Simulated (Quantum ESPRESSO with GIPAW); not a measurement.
# CaF₂: ¹⁹F shift tensor and powder pattern

CaF₂ (space group Pnma, No. 62). The magnetic shielding tensors come from a GIPAW calculation (PBEsol, Quantum ESPRESSO), after the atoms had been relaxed in the given cell. The plot shows what one of the F sites, F(1), would give in a powder that doesn't spin, from the shielding tensor alone; couplings to other nuclei are left out, and 1.6 ppm of broadening is added. No reference line is used, so all values count from the isotropic shift.

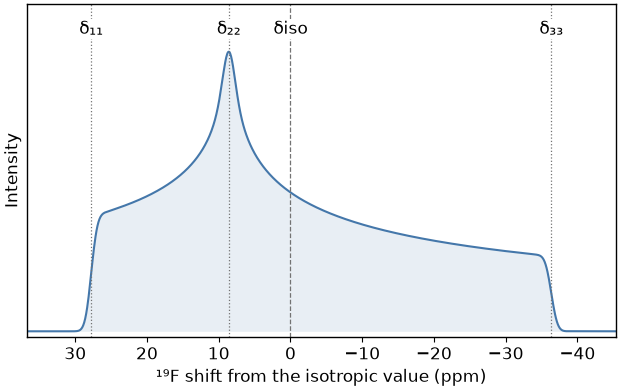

**At which shifts do the tensor's principal values lie?** 27.8, 8.6 and −36.4 ppm: the two ends and the peak between them.

**Where would the line stand under fast magic-angle spinning?** At zero, their mean.

**How large is the span?** 64.2 ppm.

F(1) has four Ca at 2.29 to 2.34 Å. This is not the usual form of CaF₂, which has the space group Fm3̄m.

Measured cost of this study's runs, whether or not they are used above (PBEsol, CaF2, 12 atoms, k-mesh 3×4×2, cutoff 55 Ry), all on 4 MPI ranks of Arm Neoverse V1, shared host:

| program | run | wall time |
| --- | --- | --- |
| Quantum ESPRESSO | SCF | 36 s |
| Quantum ESPRESSO's gipaw.x | NMR shieldings | 3.7 min |

Each time is that of one step. Some steps read the files of earlier runs, which need not all be listed here.

[This study's Quantum ESPRESSO runs used a patched development version (8.0dev).]
